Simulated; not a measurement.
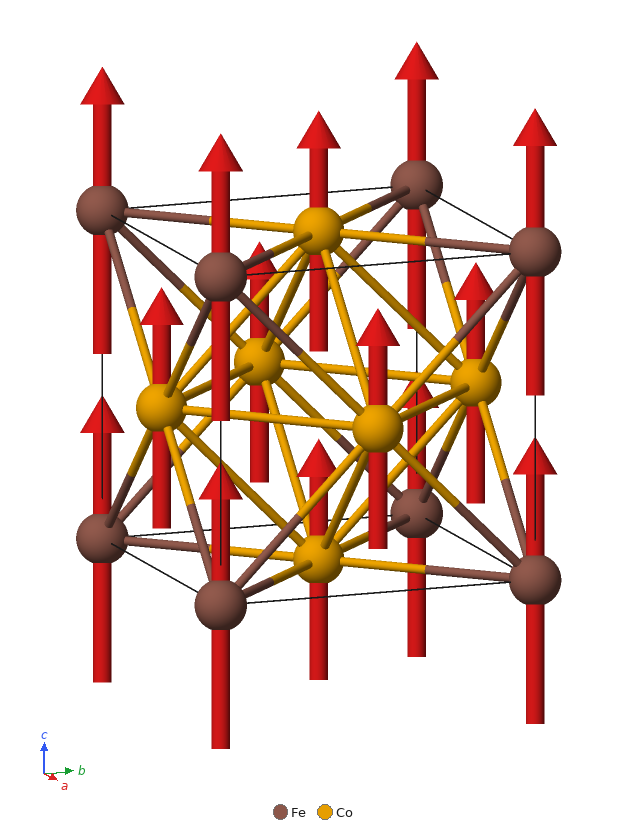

This ball-and-stick model is shown slightly off an axis. The wireframe shows the simulation cell. Arrows are the site magnetic moments above 0.25 μB; longer means larger, and red and blue are up and down (without spin-orbit coupling the axis itself is arbitrary).

This is the state reached for FeCo$_{3}$. Setup: unnamed code, DFT LDA, scalar-relativistic, plane waves, PAW; a 420 eV plane-wave basis, a 12×12×12 k-point mesh, Gaussian smearing of 0.2 eV, collinear spins.

> Which kind of magnetic order is this?

Ferromagnetic (within this cell). Site moments: 1 Fe +2.0 μB and 3 Co +1.2 μB. The net spin moment of the whole cell is 5.5 μB.

The cell started as a structure listed in the Materials Project. Earlier steps of the study, as a rule a relaxation of our own, may have changed the cell and positions, so they can lie some per cent off the listed ones. A calculation with the program used it as input.

Run time: the run behind this (4 atoms in its input, 2 SCF iterations) took 8.5 s (wall time) on 2 threads of virtual AMD Turin (Zen 5), with a peak memory of 0.61 GiB. The host was shared with other jobs. The program was a development build.
